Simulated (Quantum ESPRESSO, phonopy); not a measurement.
## SiC: energy less the reference against volume, fitted and tested on a withheld row

System: SiC, 1 Si and 1 C in the cell, space group F-43m. From the study “SiC (F-43m): phonons against volume”.

Method: DFT PBE, scalar-relativistic, plane waves, GBRV ultrasoft pseudopotentials (Quantum ESPRESSO 7.5). Settings shared by all rows: cutoff 45 Ry. The supercell is 7.7 Å across at its narrowest and was not tested against a larger one: only its own wavevectors are exact, and acoustic branches between them, with the entropy at low temperature, can be off.

The table, with one value held back:

```csv
volume (Å³/atom),energy less the reference (meV/atom)
10.175,6.81
10.332,1.72
10.49,0.00
10.647,?
10.804,5.77
11.014,15.72
```

Q: What energy less the reference should the row at volume = 10.647 Å³/atom hold? Fit a suitable law to the other rows.

**Law.** Energy against volume follows the Birch–Murnaghan form, which is a polynomial in the Eulerian strain: second order (which fixes B′ at 4), a parabola in t = (V/10.647)^(−2/3) − 1. In symbols, E = c0 + c1 t + c2 t², with energy less the reference in meV/atom.

**Fit.** Least squares on 5 rows gives c0 = 1.4336, c1 = -296.461 and c2 = 15364.4.

```csv
volume (Å³/atom),t,computed,fit,computed − fit
10.175,0.030691,6.81,6.807,0.003
10.332,0.020223,1.72,1.722,-0.002
10.49,0.009953,0.00,0.005,-0.005
10.804,-0.0097114,5.77,5.762,0.008
11.014,-0.022339,15.72,15.724,-0.004
```

The slope vanishes at t = 0.009648, so the minimum lies at V = 10.647 × (1 + t)^(−3/2) = 10.49 Å³/atom. There B = V d²E/dV² = (4/9)(1 + t)² (d²E/dt²) / V = 213 GPa.

**Prediction.** At volume = 10.647 Å³/atom, t = 0, so the law predicts 1.434 meV/atom. The computed value is 1.42 meV/atom, 0.014 below the prediction. The row lies between fitted rows, so this is an interpolation. The miss is 2.8 times the rms residual of the fit, 0.005.

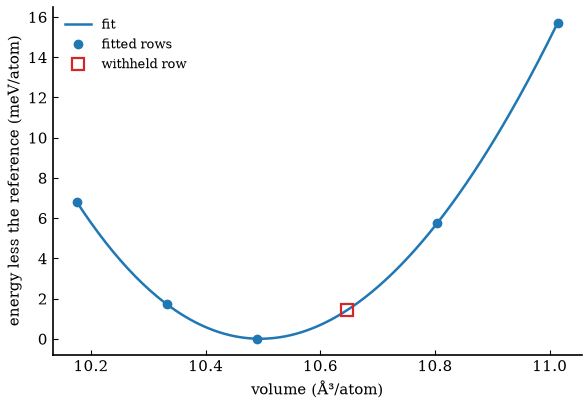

The rows, the fitted law and the withheld row.

Measured cost of this study's runs, whether or not they are used above (PBE, SiC, cutoff 45 Ry), on shared hosts:

| program | run | atoms | k-mesh | supercell | hardware | runs | wall time |
| --- | --- | --- | --- | --- | --- | --- | --- |
| Quantum ESPRESSO's pw.x | SCF | 2 | 8×8×8 | – | 4 MPI ranks of Arm Neoverse V1 | 1 | 1.7 s |
| Quantum ESPRESSO's pw.x | cell relaxation | 2 | 10×10×10 | – | 4 MPI ranks of Arm Neoverse V1 | 1 | 7.8 s |
| Quantum ESPRESSO's pw.x | SCF | 2 | 12×12×12 | – | 4 MPI ranks of Arm Neoverse V1 | 6 | 2.9 to 3.4 s each |
| Quantum ESPRESSO's ph.x | phonons by linear response | 2 | 12×12×12 | – | 4 MPI ranks of Arm Neoverse V1 | 6 | 24 to 27 s each |
| Quantum ESPRESSO's pw.x | SCF | 54 in the unit cell | 3×3×3 | 3×3×3 | 2 MPI ranks of Arm Neoverse V1 | 7 | 17 to 20 min each |

Each time is that of one step. Some steps read the files of earlier runs, which need not all be listed here.

[Logs are printed without paths, hosts, clocks, repeated set-up lines and the standing remarks that a program may print on its own settings, such as how far it seeks lower states.]

[Hosts, paths, dates, database ids (printed as entryN), source tags and the programs' standing remarks are cut or masked in the printed files.]

[A step with changed settings may run another functional than the one named; its input shows which.]
